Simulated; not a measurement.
# F interstitial in Al₂O₃: how the atoms around it move

An F interstitial in Al₂O₃, a crystal with space group R3̄c: charge state −1, in a supercell of 81 atoms. The atoms were relaxed with PBEsol.

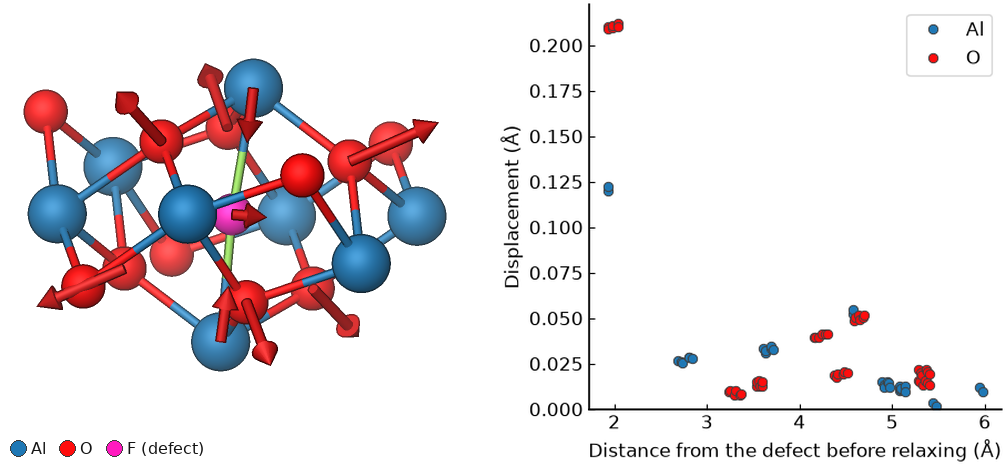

Left: the surroundings of the defect before relaxing, with arrows 7 times as long as the displacements. Right: how far each other atom moves.

The nearest neighbours of the F atom are two Al and six O. Some of them move toward it and others away: Al from 1.93 Å to 1.80 Å; O from 1.93–2.04 Å to 2.19 Å. The largest displacement of another atom is 0.21 Å; beyond 4.8 Å, half the shortest distance between a defect and its periodic image, no atom moves by more than 0.03 Å.

Run time: 52 s on 4 threads of Arm Neoverse V1, shared host (relaxation of atoms, PBEsol, Al32O48F, 81 atoms, charge -1, k-mesh 1×1×1, cutoff 420 eV).
